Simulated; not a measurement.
C: single-point calculation

The run: single-point calculation of C (P6₃/mmc, 4 atoms in the cell). Method and program: DFT PBE+D3(BJ), scalar-relativistic, plane waves, PAW, no spin polarisation.

The structure derives from an entry of the Crystallography Open Database. Figures and captions count atoms from 1; the log counts them from 0 in places.

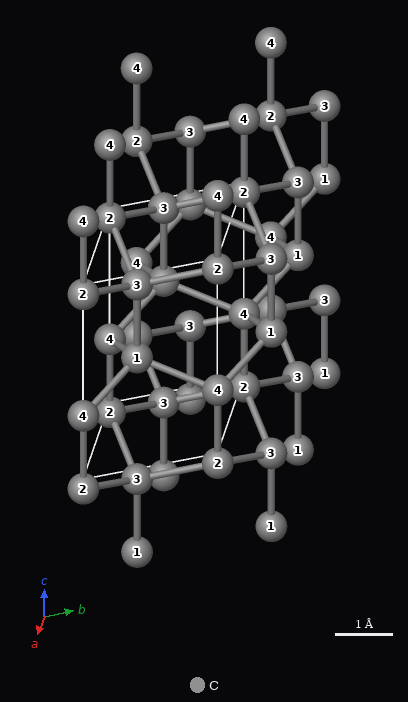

Figure 1. The structure as given in the input (ball-and-stick view of the cell of the calculation, repeated 3 × 2 × 2, seen at an oblique angle; atoms are numbered from 1 in the order of the input). An atom can appear more than once, as a periodic image.

## Summary

- outcome: converged
- space group (tolerance 0.01 Å): P6₃/mmc (194)
- electrons treated: 16
- free energy: −1003.8754 eV
- Fermi energy: 15.302 eV
- gap on the k-point mesh: 3.39 eV
- pressure: −2.22 GPa
- largest force (length of the vector): 0.040 eV/Å
- hardware: 2 threads of Arm Neoverse V2, 24 GiB of memory available, shared host
- peak memory: 0.26 GiB

## Input
```yaml
crystal:
  lattice:
    - [2.5220988435, 0.0, 0.0]
    - [-1.2610494217, 2.1842016693, 0.0]
    - [0.0, 0.0, 4.1186]
  atoms:
    - { symbol: C, position: [0.3333333333, 0.6666666667, 0.0625] }
    - { symbol: C, position: [0.6666666667, 0.3333333333, 0.5625] }
    - { symbol: C, position: [0.3333333333, 0.6666666667, 0.4375] }
    - { symbol: C, position: [0.6666666667, 0.3333333333, 0.9375] }
basis:
  ecutwfc: 420
kpoints:
  mp_grid: { grid: [12, 12, 4] }
hamiltonian:
  xc: pbe
  dispersion: d3bj
scf:
  occupations: { method: gaussian, width: 0.1 }
output:
  forces: true
  stress: true
  eigenvalues: true
```

Launch command:
```bash
dft run input.yaml --threads 2 --pin off --max-ram 5120MiB --backend cpu --events-out ev --progress --plain --runs-dir out
```

## Output
```
Engine: dft, aarch64-unknown-linux-gnu
Pseudopotentials: kind: paw
Pseudopotential: C, paw, valence charge 4, recommended cutoff 420 eV (normal), C.paw
Functional definition: PBE
  parameter kappa = 0.804
  parameter beta = 0.06672455060314922
  exchange = pbe_x(kappa = kappa, mu = beta*pi^2/3)
  correlation = pbe_c(beta = beta)
Crystal: 4 atoms, lattice volume = 22.688 Å³
Basis set: ecut = 420 eV, 451 PW (Γ), exchange–correlation on 36×36×60 points (8 copies of the dense FFT grid, shifted against one another)
Bands: 12, of which v1, the nominal top of the filled ones, is band 8 counted from 1 (7 counted from 0)
Symmetry: 24 space group operations
Space group: P63/mmc (ITA 194), of the structure as read, at distance tolerance 2.8e-5 Å
k-points: 57 of 576
Non-local potential: C, projectors of the file, l = 0: 2, l = 1: 2, l = 2: 1
PAW form: soft (Blöchl's): semilocal exchange-correlation on the pseudo side does not see the compensation charge
PAW one-centre angular grid: C, 110 points (default); XC on 64 Gauss nodes
Initial density: superposition of atomic densities (neutral atoms: chi_scale 0, normalization atom), corrected by the library's trained network
Initial wavefunctions: pseudopotential atomic-orbital guess
Functional: x = pbe(κ = 0.804, μ = 0.2195149727645171), c = pbe(β = 0.06672455060314922)
SCF iter   1: F=—  HF=-1003.875679 eV  |F-HF|=—  |Δ(HF+E_count)|=         —  Δρ=3.77e-3  dr2=1.53e-3  ethr=1.77e-3  ⟨swp⟩=5.0  Hψ=3858  notcnv=0
preconditioner: auto → none  [insulator: Δε(μ)=3.394 eV  Ē_g=16.935 eV  σ=0.100 eV  W_gap=1.00  n_scr=2 (ndim 8)  ℏωp=31.2 eV  f_vac=0.000  D(μ)=0.00/eV (n_scr^D=0)  ε∞_Penn≈4.4]
SCF iter   2: F=—  HF=-1003.875306 eV  |F-HF|=—  |Δ(HF+E_count)|=   3.73e-4  Δρ=1.67e-3  dr2=2.37e-4  ethr=9.59e-6  ⟨swp⟩=2.0  Hψ=1431  notcnv=0
SCF iter   3: F=—  HF=-1003.875377 eV  |F-HF|=—  |Δ(HF+E_count)|=   7.03e-5  Δρ=2.44e-4  dr2=3.31e-6  ethr=1.48e-6  ⟨swp⟩=2.5  Hψ=1118  notcnv=0
SCF iter   4: F=—  HF=-1003.875378 eV  |F-HF|=—  |Δ(HF+E_count)|=   1.39e-6  Δρ=2.01e-5  dr2=7.85e-8  ethr=2.07e-8  ⟨swp⟩=2.6  Hψ=1146  notcnv=0
iter 5 did not close the SCF: its close was put off for the readings that it lacked (scf_convergence_deferred on its scf_iter line)
SCF iter   5: F=-1003.875378 eV  HF=-1003.875378 eV  |F-HF|=3.14e-10  |Δ(HF+E_count)|=   2.15e-8  Δρ=4.69e-6  dr2=3.44e-9  ethr=4.91e-10  ⟨swp⟩=2.3  Hψ=1148  notcnv=0
SCF iter   6: F=-1003.875378 eV  HF=-1003.875378 eV  |F-HF|=7.05e-12  |Δ(HF+E_count)|=  7.51e-10  Δρ=5.45e-7  dr2=3.39e-11  ethr=2.15e-11  ⟨swp⟩=1.6  Hψ=2109  notcnv=0
SCF 1 converged in 6 iterations: F = -1003.875378 eV  dr2 = 3.39e-11
  greatest PAW one-centre occupation: 0.645 electrons in one spin orbital (limit 2), on the C atom at site 3 (counted from 0), in its partial waves of l = 0
```

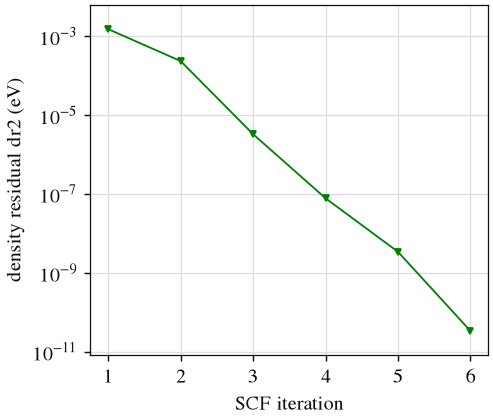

Figure 2. Convergence of the self-consistent field: density residual dr2 against the SCF iteration. The residual falls at every step.

```
SCF converged after 6 iterations
Free energy (F): -1003.875378 eV
Harris-Foulkes:  -1003.875378 eV  (|F-HF|=7.05e-12)
Internal energy: -1003.875378 eV  (E = F + TS)
E sigma→0 (E₀):  -1003.875378 eV
Fermi energy:    15.301562 eV
--- Per-component energies (eV) ---
  E_band       = 69.477806
  E_kinetic    = 369.217969
  E_local      = -246.895039  (includes V_loc(G=0)·N_el)
  E_nonlocal   = 106.736758
  E_hartree    = 54.530746
  E_xc         = -194.933060
  E_vxc        = -242.007800  (∫ρ·V_xc dr)
  E_paw        = -396.876676  (= ΣΔE_a)
  E_vpaw       = -26.635658  (= ΣTr[D̂ρ^β])
  E_aug_tail   = 0.000034  (compensation charges beyond the density's cutoff)
  E_ewald      = -694.890538
  E_disp       = -0.765572  (pairwise vdW)
  E_smearing   = -0.000000  (= −TS)
  E_closure    = -0.000000  (closes the sum)
  Σ components = -1003.875378   (vs F -1003.875378, Δ=0.00e0)
--- Forces (eV/Å), atoms counted from 1 ---
  atom   1  C      0.00000000    -0.00000000     0.03958393
  atom   2  C     -0.00000000     0.00000000     0.03958393
  atom   3  C      0.00000000    -0.00000000    -0.03958393
  atom   4  C     -0.00000000     0.00000000    -0.03958393
  max |Σ_I F_I| component: 1.85e-17 eV/Å
--- Stress (GPa, compression-positive) ---
      -10.506200       0.000000      -0.000000
        0.000000     -10.506200      -0.000000
       -0.000000      -0.000000      14.353220
  P = ⅓ Tr σ = -2.2197 GPa (-22.197 kbar)
--- Band table (eV; the first three rows and the last of 57) ---
  k-point 0: bands = ["-8.1857", "-2.3384", "-0.0980", "10.3255", "10.3255", "13.1538", "13.6073", "13.6073", "18.3704", "18.3704", "19.4477", "21.2327"]
  k-point 1: bands = ["-7.7520", "-4.3807", "2.6628", "10.6702", "10.6702", "10.9211", "12.8892", "12.8892", "19.1567", "19.1567", "20.2707", "21.2013"]
  k-point 2: bands = ["-6.4631", "-6.4631", "6.7838", "6.7838", "11.6263", "11.6263", "11.6263", "11.6263", "20.7551", "20.7551", "20.7551", "20.7551"]
  k-point 56: bands = ["-0.1051", "-0.1051", "1.0882", "1.0882", "4.1150", "4.1150", "9.4150", "9.4150", "21.3506", "21.3506", "22.9221", "22.9221"]
```
